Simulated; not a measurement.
# Bands of HfB₂ along high-symmetry lines, by element

HfB₂, hexagonal, space group P6/mmm (No. 191), a = 3.140 Å and c = 3.480 Å. Calculated with the PBE functional (a plane-wave cutoff of 420 eV and 12 × 12 × 10 k-points). The size of the dots shows how much of each state lies on each element, as shares of the weight projected on atoms.

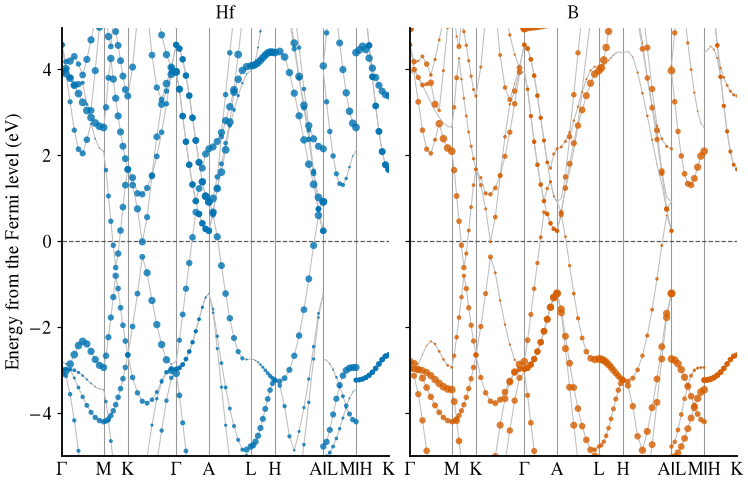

Within 0.3 eV of the Fermi level the states on these lines have 72 % of their weight on Hf and 28 % on B. Spin–orbit coupling is left out; with Hf in the crystal it would split and shift some of these bands, gaps included.

Measured cost: 5.2 s on 2 threads of Intel Xeon 6975P-C (Granite Rapids), shared host (SCF, bands and DOS, PBE, HfB2, 3 atoms, k-mesh 12×12×10, cutoff 420 eV, dense mesh 24×24×18).
